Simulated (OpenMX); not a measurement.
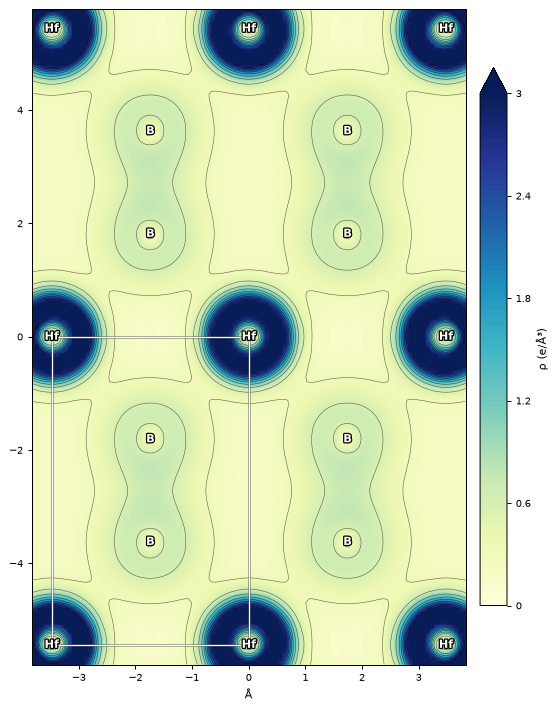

HfB2. Valence electron density on the (110) plane of the conventional cell.

Space group P6/mmm; spin-polarised.

These are results of OpenMX Kohn-Sham DFT of a periodic cell, PBE, DFT+U, OpenMX 2013 PBE set in OpenMX 3.8.5, not measurements.

Describe what can be read from this map.

Answer. The plane passes through Hf and B nuclei.
B–B (1.81 Å): ρ is about 0.73 e/Å³ halfway.
Hf–B (2.51 Å): ρ at the midpoint is about 0.32 e/Å³.
Between the atoms the lowest density in this plane is 0.14 e/Å³.

Cost: the OpenMX run behind this (3 atoms in its input) needed 11 min (wall time) on one thread of Arm Neoverse V1. Command: `openmx HfB2.dat -nt 1 > HfB2.std`. The host was shared, so the time is rough.
